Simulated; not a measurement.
**LiBr (Fm-3m): refractive index against wavelength**

The refractive index of LiBr (Fm-3m) below the direct gap (4.94 eV on the mesh) is read from one computed spectrum, n = √(Re ε).

Cell: a, b, c = 3.890, 3.890, 3.890 Å (primitive vectors), 2 atoms.

Method: PBE, independent particles, k-mesh 12×12×12 with interpolation inside its cells, Gaussian parameter 0.15 eV.

Launch of the response step: `dft run input.yaml --threads 4 --pin off --max-ram 8192MiB --backend cpu --events-out ev --progress --plain --runs-dir out`. The run took 4 s, on 4 threads of Intel(R) Xeon(R) Platinum 8488C (Sapphire Rapids) (shared host).

```
wavelength (nm)  photon energy E (eV)       n
            850                 1.459  1.9558
            700                 1.771  1.9674
            633                 1.959  1.9756
            532                 2.331  1.9952
            450                 2.755  2.0237
            405                 3.061  2.0490
            365                 3.397       ?
```

In the single-oscillator model n² − 1 = E₀E_d/(E₀² − E²), so 1/(n² − 1) = E₀/E_d − E²/(E₀E_d) is linear in E².

Working, on the rows shown:

| x = E² (eV²) | y = 1/(n² − 1) |
| --- | --- |
| 2.12762 | 0.353963 |
| 3.13716 | 0.348352 |
| 3.83641 | 0.344472 |
| 5.43137 | 0.335478 |
| 7.59115 | 0.323064 |
| 9.37179 | 0.312656 |

Means: x̄ = 5.2493, ȳ = 0.33633. Σ(x − x̄)(y − ȳ) = -0.2208, Σ(x − x̄)² = 38.71. Slope = -0.2208 / 38.71 = -0.005702; intercept = ȳ − slope · x̄ = 0.36626. Turned back into n, the line misses the rows shown by at most 0.00042.

Q: Fill in the last column of the withheld row.

A: At x = 11.538 the line gives y = 0.30047, that is 2.0804. The run gave 2.0826, so the extrapolation is off by 0.0022, 1.7 % of the range in the table.

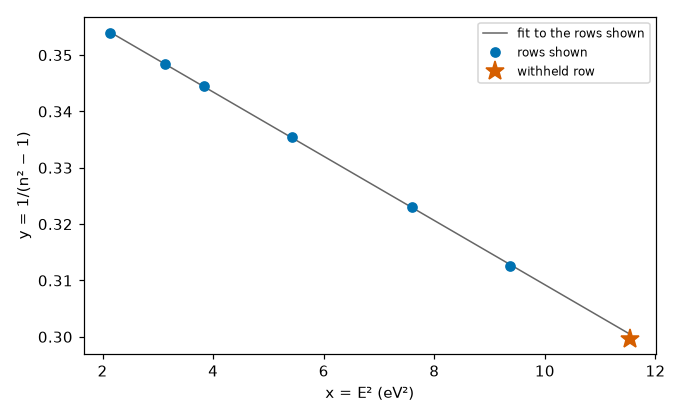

Refitted with all rows, the slope is -0.005763 and the intercept 0.36652. These give E₀ = √(intercept/−slope) = 7.97 eV and E_d = E₀/intercept = 21.8 eV; E₀ is 1.6 times the direct gap. The electronic limit at long wavelengths, without lattice vibrations, is n = √(1 + 1/intercept) = 1.931. Excitons are left out and so are local fields; PBE gaps are as a rule too small. Spin-orbit coupling is left out.

[Logs are printed without paths, hosts, clocks, repeated set-up lines and the standing remarks that a program may print on its own settings, such as how far it seeks lower states.]
